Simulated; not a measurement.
# TiFeH₂: which moments are parallel?

TiFeH₂ (space group Cmmm, No. 65). Collinear spins, PBEsol. Red arrows stand for moments up, blue ones for moments down; the arrows' direction in space is only a way to draw them. Other atoms are drawn small. Thin lines mark a cell that repeats in the calculation.

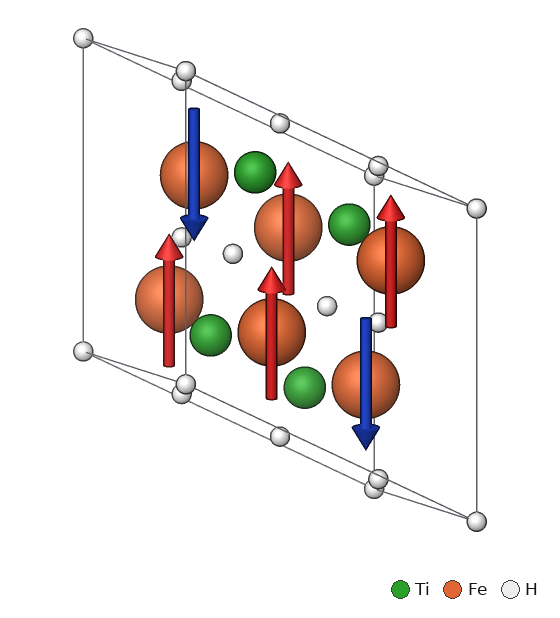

The Fe atoms carry 0.55 μB each, as the program attributes them to the atoms. Counted once each, as many moments point up as down, so the order is antiferromagnetic; the picture shows some atoms more than once. Seen from any one Fe atom, the one Fe at 2.52 Å is parallel; both Fe at 2.78 Å are antiparallel; both Fe at 3.56 Å are antiparallel. One run doesn't tell whether another order has a lower energy.

Measured cost: 1.7 min on 4 threads of AMD EPYC 7R32 (Zen 2), shared host (SCF, PBEsol, spin-polarised, TiFeH2, 16 atoms, k-mesh 9×9×18, cutoff 420 eV).
